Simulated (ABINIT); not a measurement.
# Selenium (P3_121, 3 atoms a cell): a self-consistent loop beyond G0W0, cycle by cycle

How far does self-consistency move the gap of Selenium (P3_121, 3 atoms a cell)?

Method: PBE and many-body steps on it, plane waves, in ABINIT 10.8.3.

**What was measured.**

- Gap 1.68 eV: quasiparticle gap from dI/dV; STS; 78 K; film (ultrathin trigonal Se film on Te film) (“Selenium / Tellurium Two-Dimensional Structures: from Isovalent Se Dopants in Te to Atomically Thin Se Films”, 2023, arxiv:2307.02723).

- Gap 1.95 ± 0.04 eV: optical gap from Tauc plot, consistent with EQE derivative; UV-vis absorption; film (evaporated film annealed at 200 C for 2 min) (“Ultrathin high band gap solar cells with improved efficiencies from the world’s oldest photovoltaic material”, 2017, pmc:5613033).

Most raw output is cut from this account.

## 1. Set-up

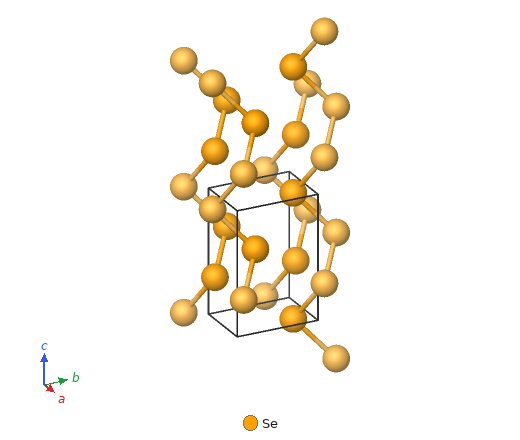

The cell as given, slightly off an axis (selenium orange). 1×1×2 cells are drawn. Some periodic images of atoms are drawn too.

As a file:

```cif
data_structure
_symmetry_space_group_name_H-M 'P 1'
_symmetry_Int_Tables_number 1
_cell_length_a 4.3662
_cell_length_b 4.3662
_cell_length_c 4.9536
_cell_angle_alpha 90.000
_cell_angle_beta 90.000
_cell_angle_gamma 120.000
_cell_volume 81.78
loop_
_atom_site_label
_atom_site_type_symbol
_atom_site_fract_x
_atom_site_fract_y
_atom_site_fract_z
_atom_site_occupancy
Se1 Se 0.22540 0.00000 0.33333 1
Se2 Se 0.00000 0.22540 0.66667 1
Se3 Se 0.77460 0.77460 0.00000 1
```

The cell and positions come from the Crystallography Open Database and are kept as given unless a step says otherwise.

## 2. Empty states on the mesh, 3×3×2 mesh, 105 bands

This step: ABINIT 10.8.3; DFT, PBE, plane waves, norm-conserving pseudopotentials.

The sums over transitions need many empty states on a uniform mesh; this step solves for them.

Input file run.abi:

```
acell 3*1.0 Angstrom
rprim 
  4.366199999998 0.000000000000 0.000000000000
  -2.183099999999 3.781240118002 0.000000000000
  0.000000000000 0.000000000000 4.953600000000
ntypat 1
znucl 34
natom 3
typat 1 1 1
xred 
  0.225400000000 0.000000000000 0.333333333333
  0.000000000000 0.225400000000 0.666666666667
  0.774600000000 0.774600000000 -0.000000000000
pp_dirpath "pseudos"
pseudos "Se.upf"
ecut 48
ngkpt 3 3 2
nshiftk 1
shiftk 0 0 0
kptopt 1
chksymbreak 0
iscf -2
irdden 1
istwfk *1
nband 105
nbdbuf 8
tolwfr 1e-09
nstep 60
prtvol 0
indata_prefix "in"
outdata_prefix "out"
tmpdata_prefix "tmp"
```

The run is started by

```sh
> OMP_NUM_THREADS=1 mpirun -n 6 abinit run.abi > log
```

Elapsed: 38 s, on 6 MPI ranks of AMD EPYC 7R43, shared host; peak memory 0.64 GiB.

Numbers from this step:

- gap: 1.261 eV
- k of the valence top: 0.3333, 0.3333, 0.5
- k of the conduction bottom: 0.3333, 0.3333, 0.5
- least direct gap: 1.261 eV
- k points computed: 6
- lowest point of the top converged band, above the valence top: 39.70 eV

On this mesh the gap is 1.261 eV.

The density comes from a self-consistent run that is not shown.

## 3. Screening, 3×3×2 mesh, 97 bands, screening to 108.8 eV

The RPA dielectric matrix is built and inverted for each q.

This step: RPA screening on PBE, plane waves, norm-conserving pseudopotentials.

Changes to run.abi since step 2:

```diff
@@ -21,10 +21,11 @@
 chksymbreak 0
-iscf -2
-irdden 1
 istwfk *1
-nband 105
-nbdbuf 8
-tolwfr 1e-09
-nstep 60
-prtvol 0
+occopt 1
+irdwfk 1
+optdriver 3
+nband 97
+ecuteps 4
+inclvkb 2
+awtr 1
+symchi 1
 indata_prefix "in"
```

The run is started by

```sh
> OMP_NUM_THREADS=1 mpirun -n 8 abinit run.abi > log
```

Wall time 41 s (8 MPI ranks); peak memory 3 GiB; 5.4 min of CPU time.

This step gave:

| Property | Result |
| --- | --- |
| ε∞ with local fields, on this mesh, along the program's q direction | 15.70 |
| the same without local fields | 17.87 |
| plasma frequency | 34.84 eV |
| plane waves in the screening matrix | 225 |

Local fields lower ε∞ by 12 %. On a Γ-centred mesh this coarse the value itself is usually too large, while a short band sum pulls it down.

## 4. G0W0

The self-energy is evaluated for the states that the input lists, and the levels follow from it, in one-shot runs by the linearised quasiparticle equation.

This step: G0W0 on PBE, plane waves, norm-conserving pseudopotentials.

Changes to run.abi since step 3:

```diff
@@ -24,8 +24,17 @@
 irdwfk 1
-optdriver 3
+optdriver 4
 nband 97
+gwcalctyp 0
+ecutsigx 48
+symsigma 1
+nkptgw 2
+kptgw 
+  0.3333333333 0.3333333333 0.5000000000
+  0.0000000000 0.0000000000 0.0000000000
+bdgw 
+  35 39
+  34 38
 ecuteps 4
-inclvkb 2
-awtr 1
-symchi 1
+irdscr 1
+ppmodel 1
 indata_prefix "in"
```

The job ended after 9.4 s (8 MPI ranks; peak memory 1.6 GiB; 72 s of CPU time).

This step gave:

| Property | Result |
| --- | --- |
| G0W0 gap on the points computed | 1.911 eV |
| starting gap on the mesh | 1.261 eV |
| k of the valence top | 0.3333, 0.3333, 0.5 |
| k of the conduction bottom | 0.3333, 0.3333, 0.5 |
| Z at the valence top | 0.783 |
| Z at the conduction bottom | 0.787 |
| least direct G0W0 gap on the computed points | 1.911 eV |

The gap on the mesh goes from 1.26 eV to 1.91 eV, a correction of +0.65 eV.

## 5. QSGW, cycle 1

This step: QSGW on PBE, plane waves, norm-conserving pseudopotentials.

Changes to run.abi since step 4:

```diff
@@ -26,12 +26,20 @@
 nband 97
-gwcalctyp 0
+gwcalctyp 28
 ecutsigx 48
-symsigma 1
-nkptgw 2
+symsigma 0
+nkptgw 6
 kptgw 
+  0.0000000000 0.0000000000 0.0000000000
+  0.3333333333 0.0000000000 0.0000000000
+  0.3333333333 0.3333333333 0.0000000000
+  0.0000000000 0.0000000000 0.5000000000
+  0.3333333333 0.0000000000 0.5000000000
   0.3333333333 0.3333333333 0.5000000000
-  0.0000000000 0.0000000000 0.0000000000
 bdgw 
-  35 39
-  34 38
+  31 53
+  31 53
+  31 53
+  31 53
+  31 53
+  31 53
 ecuteps 4
@@ -39,2 +47,3 @@
 ppmodel 1
+rhoqpmix 0.3
 indata_prefix "in"
```

Elapsed: 96 s, on 8 MPI ranks; peak memory 4.5 GiB; 13 min of CPU time.

Numbers from this step:

```yaml
quasiparticle_gap_on_the_mesh: 1.972 eV
gap_of_the_density_functional_on_the_mesh: 1.261 eV
k_of_the_valence_top: 0.3333, 0.3333, 0.5
k_of_the_conduction_bottom: 0, 0, 0.5
z_at_the_valence_top: 1
z_at_the_conduction_bottom: 1
least_direct_quasiparticle_gap_on_the_computed_points: 2.060 eV
```

Against G0W0 in ABINIT (3×3×2 mesh, 97 bands, screening to 108.8 eV, Godby-Needs plasmon pole), the gap moves by +0.061 eV.

## 6. Screening, 3×3×2 mesh, 97 bands, screening to 108.8 eV

This step: RPA screening on PBE, plane waves, norm-conserving pseudopotentials.

Input file run.abi:

```
acell 3*1.0 Angstrom
rprim 
  4.366199999998 0.000000000000 0.000000000000
  -2.183099999999 3.781240118002 0.000000000000
  0.000000000000 0.000000000000 4.953600000000
ntypat 1
znucl 34
natom 3
typat 1 1 1
xred 
  0.225400000000 0.000000000000 0.333333333333
  0.000000000000 0.225400000000 0.666666666667
  0.774600000000 0.774600000000 -0.000000000000
pp_dirpath "pseudos"
pseudos "Se.upf"
ecut 48
ngkpt 3 3 2
nshiftk 1
shiftk 0 0 0
kptopt 1
chksymbreak 0
istwfk *1
occopt 1
irdwfk 1
optdriver 3
nband 97
ecuteps 4
inclvkb 2
awtr 1
symchi 1
gwcalctyp 28
mbpt_sciss 0.913 eV
nqptdm 1
qptdm 
  0 0 0
indata_prefix "in"
outdata_prefix "out"
tmpdata_prefix "tmp"
```

It took 15 s on 8 MPI ranks; peak memory 2.7 GiB; 2 min of CPU time.

Numbers from this step:

- ε∞ with local fields, on this mesh, along the program's q direction: 11.77
- the same without local fields: 13.29
- plasma frequency: 34.84 eV
- plane waves in the screening matrix: 225

This screening uses the functional's bands under a rigid shift, the mean opening of the cycle before.

## 7. Screening, 3×3×2 mesh, 97 bands, screening to 108.8 eV

This step: RPA screening on PBE from quasiparticle energies and orbitals, plane waves, norm-conserving pseudopotentials.

Changes to run.abi since step 6:

```diff
@@ -30,7 +30,11 @@
 symchi 1
+irdqps 1
 gwcalctyp 28
-mbpt_sciss 0.913 eV
-nqptdm 1
+nqptdm 5
 qptdm 
-  0 0 0
+  0.3333333333 0.0000000000 0.0000000000
+  0.3333333333 0.3333333333 0.0000000000
+  0.0000000000 0.0000000000 0.5000000000
+  0.3333333333 0.0000000000 0.5000000000
+  0.3333333333 0.3333333333 0.5000000000
 indata_prefix "in"
```

Input file mrgscr.stdin:

```
2
merged
q0_SCR
out_SCR
1
```

The run is started by

```sh
> OMP_NUM_THREADS=1 mpirun -n 8 abinit run.abi > log; mrgscr < mrgscr.stdin
```

It took 26 s on 8 MPI ranks; peak memory 2.8 GiB; 3.4 min of CPU time.

This step gave:

| Quantity | Value |
| --- | --- |
| plasma frequency | 34.84 eV |
| plane waves in the screening matrix | 225 |

This screening reads the quasiparticle levels of the cycle before.

## 8. QSGW, cycle 2

The corrected levels of the last cycle go back in.

This step: QSGW on PBE, plane waves, norm-conserving pseudopotentials.

Changes to run.abi since step 7:

```diff
@@ -24,12 +24,10 @@
 irdwfk 1
-optdriver 3
+optdriver 4
 nband 97
-ecuteps 4
-inclvkb 2
-awtr 1
-symchi 1
-irdqps 1
 gwcalctyp 28
-nqptdm 5
-qptdm 
+ecutsigx 48
+symsigma 0
+nkptgw 6
+kptgw 
+  0.0000000000 0.0000000000 0.0000000000
   0.3333333333 0.0000000000 0.0000000000
@@ -39,2 +37,14 @@
   0.3333333333 0.3333333333 0.5000000000
+bdgw 
+  31 53
+  31 53
+  31 53
+  31 53
+  31 53
+  31 53
+ecuteps 4
+irdscr 1
+ppmodel 1
+irdqps 1
+rhoqpmix 0.3
 indata_prefix "in"
```

The run is started by

```sh
> OMP_NUM_THREADS=1 mpirun -n 8 abinit run.abi > log
```

Wall time 98 s (8 MPI ranks); peak memory 4.6 GiB; 13 min of CPU time.

Numbers from this step:

```
quasiparticle gap on the mesh                         : 2.051 eV
gap of the density functional on the mesh             : 1.261 eV
k of the valence top                                  : 0.3333, 0.3333, 0.5
k of the conduction bottom                            : 0, 0, 0.5
least direct quasiparticle gap on the computed points : 2.113 eV
```

Against the cycle before, the gap moves by +0.079 eV.

## 9. Screening, 3×3×2 mesh, 97 bands, screening to 108.8 eV

This step: RPA screening on PBE, plane waves, norm-conserving pseudopotentials.

Input file run.abi:

```
acell 3*1.0 Angstrom
rprim 
  4.366199999998 0.000000000000 0.000000000000
  -2.183099999999 3.781240118002 0.000000000000
  0.000000000000 0.000000000000 4.953600000000
ntypat 1
znucl 34
natom 3
typat 1 1 1
xred 
  0.225400000000 0.000000000000 0.333333333333
  0.000000000000 0.225400000000 0.666666666667
  0.774600000000 0.774600000000 -0.000000000000
pp_dirpath "pseudos"
pseudos "Se.upf"
ecut 48
ngkpt 3 3 2
nshiftk 1
shiftk 0 0 0
kptopt 1
chksymbreak 0
istwfk *1
occopt 1
irdwfk 1
optdriver 3
nband 97
ecuteps 4
inclvkb 2
awtr 1
symchi 1
gwcalctyp 28
mbpt_sciss 0.986 eV
nqptdm 1
qptdm 
  0 0 0
indata_prefix "in"
outdata_prefix "out"
tmpdata_prefix "tmp"
```

Elapsed: 17 s, on 8 MPI ranks; peak memory 2.9 GiB; 2.3 min of CPU time.

Numbers from this step:

```
ε∞ with local fields, on this mesh, along the program's q direction : 11.56
the same without local fields                                       : 13.05
plasma frequency                                                    : 34.84 eV
plane waves in the screening matrix                                 : 225
```

This screening uses the functional's bands under a rigid shift, the mean opening of the cycle before.

## 10. Screening, 3×3×2 mesh, 97 bands, screening to 108.8 eV

This step: RPA screening on PBE from quasiparticle energies and orbitals, plane waves, norm-conserving pseudopotentials.

Changes to run.abi since step 9:

```diff
@@ -30,7 +30,11 @@
 symchi 1
+irdqps 1
 gwcalctyp 28
-mbpt_sciss 0.986 eV
-nqptdm 1
+nqptdm 5
 qptdm 
-  0 0 0
+  0.3333333333 0.0000000000 0.0000000000
+  0.3333333333 0.3333333333 0.0000000000
+  0.0000000000 0.0000000000 0.5000000000
+  0.3333333333 0.0000000000 0.5000000000
+  0.3333333333 0.3333333333 0.5000000000
 indata_prefix "in"
```

mrgscr.stdin is that of step 7.

The run is started by

```sh
> OMP_NUM_THREADS=1 mpirun -n 8 abinit run.abi > log; mrgscr < mrgscr.stdin
```

It took 26 s on 8 MPI ranks; peak memory 2.8 GiB; 3.4 min of CPU time.

Numbers from this step:

```yaml
plasma_frequency: 34.84 eV
plane_waves_in_the_screening_matrix: 225
```

This screening reads the quasiparticle levels of the cycle before.

## 11. QSGW, cycle 3

This step: QSGW on PBE, plane waves, norm-conserving pseudopotentials.

Changes to run.abi since step 10:

```diff
@@ -24,12 +24,10 @@
 irdwfk 1
-optdriver 3
+optdriver 4
 nband 97
-ecuteps 4
-inclvkb 2
-awtr 1
-symchi 1
-irdqps 1
 gwcalctyp 28
-nqptdm 5
-qptdm 
+ecutsigx 48
+symsigma 0
+nkptgw 6
+kptgw 
+  0.0000000000 0.0000000000 0.0000000000
   0.3333333333 0.0000000000 0.0000000000
@@ -39,2 +37,14 @@
   0.3333333333 0.3333333333 0.5000000000
+bdgw 
+  31 53
+  31 53
+  31 53
+  31 53
+  31 53
+  31 53
+ecuteps 4
+irdscr 1
+ppmodel 1
+irdqps 1
+rhoqpmix 0.3
 indata_prefix "in"
```

The run is started by

```sh
> OMP_NUM_THREADS=1 mpirun -n 8 abinit run.abi > log
```

It took 1.8 min on 8 MPI ranks; peak memory 4.5 GiB; 14 min of CPU time.

This step gave:

```yaml
quasiparticle_gap_on_the_mesh: 2.107 eV
gap_of_the_density_functional_on_the_mesh: 1.261 eV
k_of_the_valence_top: 0.3333, 0.3333, 0.5
k_of_the_conduction_bottom: 0, 0, 0.5
least_direct_quasiparticle_gap_on_the_computed_points: 2.134 eV
```

Against the cycle before, the gap moves by +0.056 eV.

## 12. Screening, 3×3×2 mesh, 97 bands, screening to 108.8 eV

This step: RPA screening on PBE, plane waves, norm-conserving pseudopotentials.

Input file run.abi:

```
acell 3*1.0 Angstrom
rprim 
  4.366199999998 0.000000000000 0.000000000000
  -2.183099999999 3.781240118002 0.000000000000
  0.000000000000 0.000000000000 4.953600000000
ntypat 1
znucl 34
natom 3
typat 1 1 1
xred 
  0.225400000000 0.000000000000 0.333333333333
  0.000000000000 0.225400000000 0.666666666667
  0.774600000000 0.774600000000 -0.000000000000
pp_dirpath "pseudos"
pseudos "Se.upf"
ecut 48
ngkpt 3 3 2
nshiftk 1
shiftk 0 0 0
kptopt 1
chksymbreak 0
istwfk *1
occopt 1
irdwfk 1
optdriver 3
nband 97
ecuteps 4
inclvkb 2
awtr 1
symchi 1
gwcalctyp 28
mbpt_sciss 1.013 eV
nqptdm 1
qptdm 
  0 0 0
indata_prefix "in"
outdata_prefix "out"
tmpdata_prefix "tmp"
```

Elapsed: 15 s, on 8 MPI ranks; peak memory 3 GiB; 2 min of CPU time.

Numbers from this step:

```
ε∞ with local fields, on this mesh, along the program's q direction : 11.49
the same without local fields                                       : 12.96
plasma frequency                                                    : 34.84 eV
plane waves in the screening matrix                                 : 225
```

This screening uses the functional's bands under a rigid shift, the mean opening of the cycle before.

## 13. Screening, 3×3×2 mesh, 97 bands, screening to 108.8 eV

This step: RPA screening on PBE from quasiparticle energies and orbitals, plane waves, norm-conserving pseudopotentials.

Changes to run.abi since step 12:

```diff
@@ -30,7 +30,11 @@
 symchi 1
+irdqps 1
 gwcalctyp 28
-mbpt_sciss 1.013 eV
-nqptdm 1
+nqptdm 5
 qptdm 
-  0 0 0
+  0.3333333333 0.0000000000 0.0000000000
+  0.3333333333 0.3333333333 0.0000000000
+  0.0000000000 0.0000000000 0.5000000000
+  0.3333333333 0.0000000000 0.5000000000
+  0.3333333333 0.3333333333 0.5000000000
 indata_prefix "in"
```

mrgscr.stdin is that of step 10.

The run is started by

```sh
> OMP_NUM_THREADS=1 mpirun -n 8 abinit run.abi > log; mrgscr < mrgscr.stdin
```

It took 22 s on 8 MPI ranks; peak memory 2.8 GiB; 2.8 min of CPU time.

This step gave:

```yaml
plasma_frequency: 34.84 eV
plane_waves_in_the_screening_matrix: 225
```

This screening reads the quasiparticle levels of the cycle before.

## 14. QSGW, cycle 4

This step: QSGW on PBE, plane waves, norm-conserving pseudopotentials.

Changes to run.abi since step 13:

```diff
@@ -24,12 +24,10 @@
 irdwfk 1
-optdriver 3
+optdriver 4
 nband 97
-ecuteps 4
-inclvkb 2
-awtr 1
-symchi 1
-irdqps 1
 gwcalctyp 28
-nqptdm 5
-qptdm 
+ecutsigx 48
+symsigma 0
+nkptgw 6
+kptgw 
+  0.0000000000 0.0000000000 0.0000000000
   0.3333333333 0.0000000000 0.0000000000
@@ -39,2 +37,14 @@
   0.3333333333 0.3333333333 0.5000000000
+bdgw 
+  31 53
+  31 53
+  31 53
+  31 53
+  31 53
+  31 53
+ecuteps 4
+irdscr 1
+ppmodel 1
+irdqps 1
+rhoqpmix 0.3
 indata_prefix "in"
```

The run is started by

```sh
> OMP_NUM_THREADS=1 mpirun -n 8 abinit run.abi > log
```

Wall time 98 s (8 MPI ranks); peak memory 4.5 GiB.

This step gave:

```
quasiparticle gap on the mesh                         : 2.134 eV
gap of the density functional on the mesh             : 1.261 eV
k of the valence top                                  : 0.3333, 0.3333, 0.5
k of the conduction bottom                            : 0, 0, 0.5
least direct quasiparticle gap on the computed points : 2.143 eV
```

Against the cycle before, the gap moves by +0.027 eV.

(Continued in part 2 of 2.)

[Paths, hosts, dates, memory and timing lines, banners, echoed tables and standing remarks are left out of the program output.]

[Logs are printed without paths, hosts, clocks, repeated set-up lines and the standing remarks that a program may print on its own settings, such as how far it seeks lower states.]

[Runs of the session that timed out or met a known fault of the program may be left out.]

[Hosts, paths, dates, database ids (printed as entryN), source tags and the programs' standing remarks are cut or masked in the printed files.]

[G0W0 gaps are taken among the corrected bands and points alone; a level outside them can change the order at an edge.]

[Where the unnamed code stands beside ABINIT at settings called matched, ABINIT's density can come from a denser mesh and the files from another edition; pairs whose starting gaps differed by over 0.03 eV were left out, so agreement reads better than it is.]
